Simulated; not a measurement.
# Electron–phonon coupling of Bi₂Pd on finer and finer meshes

Urvantsevite (Bi₂Pd) in the tetragonal space group I4/mmm, with a = 3.362 Å and c = 12.790 Å. Computed with PBEsol. λ is the coupling constant of electrons and phonons, and the mesh of the coupling is the one on which the scattering of electrons was summed.

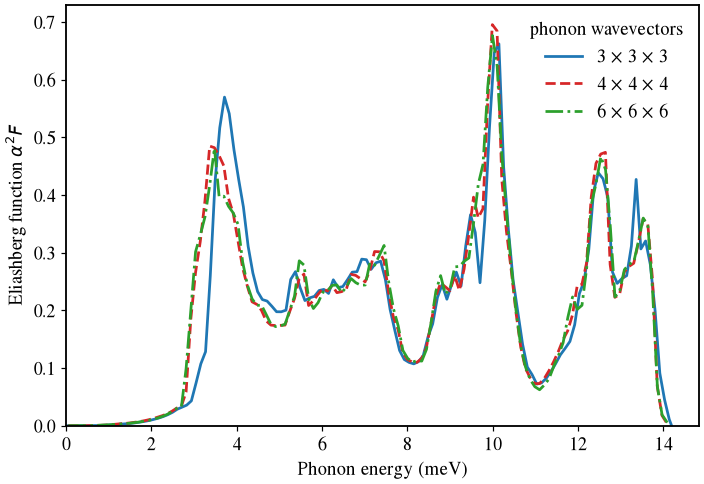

| phonon wavevectors | k-points | mesh of the coupling | λ | mean resistivity at 300 K (μΩ cm) |
| --- | --- | --- | --- | --- |
| 3 × 3 × 3 | 9 × 9 × 9 | 16 × 16 × 16 | 0.840 | 23.9 |
| 4 × 4 × 4 | 12 × 12 × 12 | 16 × 16 × 16 | 0.873 | 24.9 |
| 6 × 6 × 6 | 18 × 18 × 18 | 24 × 24 × 24 | 0.872 | 24.8 |

From the coarsest to the finest set of meshes λ goes from 0.840 to 0.872; the last step changes it by 0.1 %. The table tells which of the meshes change from run to run. Halving the mesh of the coupling within the last run changes λ by 3 %, so it is settled no better than that. How far the last value still is from that of endlessly fine meshes can't be read off these runs.

Spin–orbit coupling is left out; with Bi in the crystal it can change these values noticeably.

Measured cost of the runs behind these results (DFPT phonons and electron-phonon coupling, PBEsol, Bi2Pd, 3 atoms, cutoff 420 eV), all on 1 × NVIDIA GB200 (shared by up to 2 runs) with 16 threads of Arm Neoverse V2, shared host:

| k-mesh | q-mesh | dense mesh | wall time |
| --- | --- | --- | --- |
| 9×9×9 | 3×3×3 | 16×16×16 | 68 s |
| 12×12×12 | 4×4×4 | 16×16×16 | 1.9 min |
| 18×18×18 | 6×6×6 | 24×24×24 | 14 min |
